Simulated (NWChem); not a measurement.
# C3H3N (acrylonitrile) at B3LYP/6-31G(d) (spherical functions)

Aim: the vertical ionisation energy of C3H3N (acrylonitrile) at B3LYP/6-31G* (spherical functions), from 2 runs. 

The calculation is run with NWChem 7.3.0.

4 further runs of the same task are left out: 4 set aside as unsound or not needed.

**The experiment to reproduce.**

From NIST CCCBDB, for the gas: dipole moment 3.87 D.

The runs below are set against these values where they give the same quantity.

## Step 1: The molecule

The species is C3H3N (7 atoms), meant as a singlet with charge 0. As SMILES, `C=CC#N`. Geometry: relaxed at PBE0-D4/def2-TZVP.

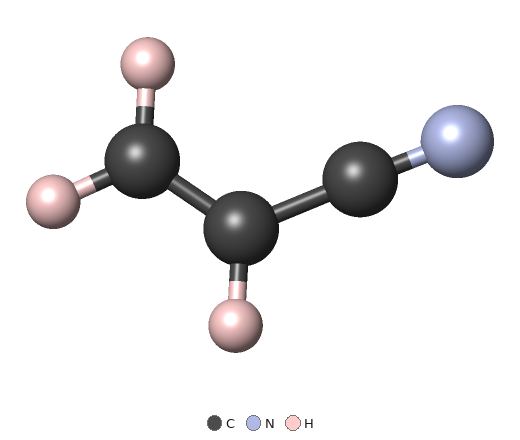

Viewed from a chosen angle; carbon dark grey, nitrogen light blue, hydrogen pink.

## Step 2: Energy and gradient at B3LYP/6-31G(d) (spherical functions)

File c3h3n.xyz:

```xyz
7
C3H3N gradient
C     -0.540840     0.829550    -0.350560
C      0.371580     0.105220     0.289410
C      0.413320    -1.315880     0.218830
N      0.465120    -2.465750     0.175380
H     -1.304630     0.366690    -0.963300
H     -0.540500     1.909410    -0.272510
H      1.135950     0.570750     0.902750
```

File c3h3n.nw:

```
start c3h3n
title "C3H3N gradient"
memory stack 880 mb heap 220 mb global 1100 mb
charge 0
geometry units angstroms noautosym nocenter noautoz
  load c3h3n.xyz
end
basis "ao basis" spherical bse
  * library 6-31G*
end
dft
  xc b3lyp
  grid xfine
  convergence energy 1e-08
  iterations 100
  mulliken
end
task dft gradient
```

Launch:

```bash
$ nwchem c3h3n.nw > c3h3n.out
```

The log of the run:

```text
[...]
          Wavefunction type:  closed shell.
          No. of atoms     :     7
          No. of electrons :    28
[...]
          Charge           :     0
          Spin multiplicity:     1
[...]
          AO basis - number of functions:    62
[...]
              XC Information
              --------------
                         B3LYP Method XC Potential
                     Hartree-Fock (Exact) Exchange  0.200
                        Slater Exchange Functional  0.800 local
                    Becke 1988 Exchange Functional  0.720 non-local
              Lee-Yang-Parr Correlation Functional  0.810
                  VWN I RPA Correlation Functional  0.190 local
[...]
 d= 0,ls=0.0,diis     1   -170.7329793295 -2.61D+02  2.63D-02  6.88D-01     1.9
[...]
 d= 0,ls=0.0,diis    10   -170.8267107678 -6.45D-09  1.25D-06  1.28D-08    14.5
         Total DFT energy =     -170.826710767796
      One electron energy =     -408.154480704267
           Coulomb energy =      171.034002830346
    Exchange-Corr. energy =      -24.235610105448
 Nuclear repulsion energy =       90.529377211572
[...]
      Total Density - Mulliken Population Analysis
     ---------------------------------------------
    Atom       Charge   Shell Charges
 -----------   ------   -------------------------------------------------------
    1 C    6     6.29   2.00  0.70  2.05  0.59  0.93  0.03
    2 C    6     6.11   2.00  0.69  2.09  0.44  0.85  0.04
    3 C    6     5.84   2.00  0.70  2.02  0.35  0.73  0.04
    4 N    7     7.30   2.00  0.85  2.26  0.88  1.27  0.04
    5 H    1     0.82   0.53  0.29
    6 H    1     0.83   0.53  0.30
    7 H    1     0.81   0.53  0.29
[...]
  wavefunction    = closed shell
                         DFT ENERGY GRADIENTS
    atom               coordinates                        gradient
                 x          y          z           x          y          z
   1 C      -1.022039   1.567622  -0.662462    0.006035  -0.005361   0.004193
   2 C       0.702184   0.198837   0.546906   -0.006357   0.001453  -0.004722
   3 C       0.781062  -2.486653   0.413529    0.000595  -0.021251  -0.001072
   4 N       0.878949  -4.659592   0.331420   -0.001239   0.028236   0.001091
   5 H      -2.465393   0.692944  -1.820373    0.001554  -0.000048   0.001173
   6 H      -1.021397   3.608262  -0.514969    0.000633  -0.001956   0.000342
   7 H       2.146634   1.078561   1.705950   -0.001222  -0.001074  -0.001005
[...]
```

Wall time 18 s (1 thread of AMD EPYC 7B13 (Zen 3), shared host); peak memory 0.13 GiB.

## Step 3: The doublet cation: a single-point energy at UB3LYP/6-31G(d) (spherical functions)

c3h3n.xyz, as its differences from that of step 2:

```diff
@@ -1,3 +1,3 @@
 7
-C3H3N gradient
+
 C     -0.540840     0.829550    -0.350560
```

File run.py:

```python
from ase.io import read
from ase.calculators.nwchem import NWChem

molecule = read('c3h3n.xyz')

calc = NWChem(
    label='c3h3n',
    theory='dft',
    memory='2200 mb',
    basis='6-31G*',
    basispar='spherical bse',
    charge=1,
    dft={'xc': 'b3lyp', 'mult': '2', 'grid': 'xfine', 'convergence': 'energy 1e-08', 'iterations': '100', 'mulliken': None},
    task='energy',
)
molecule.calc = calc

print(f"energy = {molecule.get_potential_energy():.6f} eV")
```

Launch:

```bash
$ export ASE_NWCHEM_COMMAND="nwchem PREFIX.nwi > PREFIX.nwo"
$ python run.py
```

The log of the run:

```text
energy = -4637.862078 eV
```

The calculator wrote c3h3n.nwi:

```
title "c3h3n"

permanent_dir c3h3n

scratch_dir c3h3n

start c3h3n

geometry units angstrom nocenter noautosym noautoz
  C  -5.4083999999999999e-01 8.2955000000000001e-01 -3.5055999999999998e-01
  C  3.7158000000000002e-01 1.0521999999999999e-01 2.8941000000000000e-01
  C  4.1332000000000002e-01 -1.3158799999999999e+00 2.1883000000000000e-01
  N  4.6511999999999998e-01 -2.4657499999999999e+00 1.7538000000000001e-01
  H  -1.3046300000000000e+00 3.6669000000000002e-01 -9.6330000000000005e-01
  H  -5.4049999999999998e-01 1.9094100000000001e+00 -2.7250999999999997e-01
  H  1.1359500000000000e+00 5.7074999999999998e-01 9.0275000000000005e-01
end

charge 1

memory 2200 mb

basis spherical bse noprint
   * library 6-31G*
end

dft
  xc b3lyp
  mult 2
  grid xfine
  convergence energy 1e-08
  iterations 100
  mulliken
end

task dft energy
```

c3h3n.nwo:

```text
Northwest Computational Chemistry Package (NWChem) 7.3.0
             --------------------------------------------------------

           Job information
           ---------------

    nwchem branch   = 7.3.0
    use scalapack   = T
    input           = c3h3n.nwi
    prefix          = c3h3n.
    data base       = c3h3n/c3h3n.db
    status          = startup
    nproc           =        1

           Memory information
           ------------------

    heap     =     72089594 doubles =      550.0 Mbytes
    stack    =     72089599 doubles =      550.0 Mbytes
    global   =    144179200 doubles =     1100.0 Mbytes (distinct from heap & stack)
    total    =    288358393 doubles =     2200.0 Mbytes
    verify   = yes
    hardfail = no

           Directory information
           ---------------------

  0 permanent = c3h3n
  0 scratch   = c3h3n

                                NWChem Input Module
                                -------------------

                                       c3h3n
                                       -----

 Scaling coordinates for geometry "geometry" by  1.889725989
 (inverse scale =  0.529177249)

                             Geometry "geometry" -> ""
                             -------------------------

 Output coordinates in angstroms (scale by  1.889725989 to convert to a.u.)

[... 19 lines left out ...]
            Nuclear Dipole moment (a.u.)
[... 65 lines left out ...]
  convergence criterion.
[... 16 lines left out ...]
          Convergence on density requested:  1.00D-05
[... 23 lines left out ...]
          Spatial weights used:  Erf1
[... 3 lines left out ...]
          Convergence aids based upon iterative change in
[... 88 lines left out ...]
         Total DFT energy =     -170.438289114779
[... 1 line left out ...]
           Coulomb energy =      163.229052383261
[... 1 line left out ...]
 Nuclear repulsion energy =       90.529377211572
[... 445 lines left out ...]
                     DFT Final Beta Molecular Orbital Analysis
[... 509 lines left out ...]
   alpha     31     32     33     34     35     36     37     38     39     40
    beta     31     32     33     34     35     36     37     38     39     40
 overlap   1.000  1.000  1.000  0.998  1.000  0.992  0.992  0.999  1.000  0.999

   alpha     41     42     43     44     45     46     47     48     49     50
    beta     41     42     43     44     45     46     47     48     49     50
 overlap   0.999  0.999  0.997  0.998  0.998  0.998  1.000  0.999  0.980  0.998

   alpha     51     52     53     54     55     56     57     58     59     60
    beta     51     52     53     54     55     56     57     58     59     60
 overlap   0.974  0.998  0.993  0.994  0.999  1.000  0.999  1.000  1.000  1.000

   alpha     61     62
    beta     61     62
 overlap   1.000  1.000

     --------------------------
     Expectation value of S2:
     --------------------------
      <S2> =      0.7639 (Exact =     0.7500)

 center of mass
 --------------
 x =   0.31101074 y =  -1.29122215 z =   0.14298963

 moments of inertia (a.u.)
 ------------------
         352.467324334208          80.015618628033         -27.073810352295
          80.015618628033          61.183933977714          36.620509348748
         -27.073810352295          36.620509348748         377.848223222426

     Multipole analysis of the density
     ---------------------------------

     L   x y z        total         alpha         beta         nuclear
     -   - - -        -----         -----         ----         -------
     0   0 0 0      1.000000    -14.000000    -13.000000     28.000000

     1   1 0 0     -0.064363     -3.865536     -3.778556      7.579729
[... 8 lines of this table left out ...]
     2   0 0 2    -14.032731    -14.092980    -12.651652     12.711901

 Task  times  cpu:       36.8s     wall:       36.8s
 Total times  cpu:       36.8s     wall:       36.8s
```

Wall time 38 s (1 thread of AMD EPYC 7B13 (Zen 3), shared host); peak memory 0.13 GiB.

## Step 4: Outcome

Level: B3LYP/6-31G* (spherical functions).

| quantity | value |
| --- | --- |
| singlet C3H3N: total energy | -170.82671 Eh |
| singlet C3H3N: dipole moment | 3.85 D |
| singlet C3H3N: HOMO energy | -7.90 eV |
| singlet C3H3N: LUMO energy | -1.46 eV |
| singlet C3H3N: HOMO–LUMO gap | 6.44 eV |
| singlet C3H3N: largest force on an atom | 1.454 eV/Å |
| doublet cation: total energy | -170.43829 Eh |
| doublet cation: HOMO energy (highest over α and β) | -16.12 eV |
| doublet cation: LUMO energy (lowest over α and β) | -13.23 eV |
| doublet cation: ⟨S²⟩ | 0.764 |
| vertical ionisation energy (to the doublet cation) | 10.569 eV |

In words: Removing an electron at fixed nuclei costs 10.57 eV (244 kcal/mol). The largest force (singlet C3H3N) is 1.45 eV/Å: the shape isn't a stationary point for this species at this level. −ε(HOMO) before ionisation, 7.90 eV, is 2.67 eV below this ionisation energy. Mulliken charges (singlet C3H3N) run from -0.30 on N4 to +0.19 on H7. At B3LYP/6-31G*: Experiment gives 3.87 D for the dipole moment (NIST CCCBDB), so the computed value is 0.02 D (0.5 %) too low.
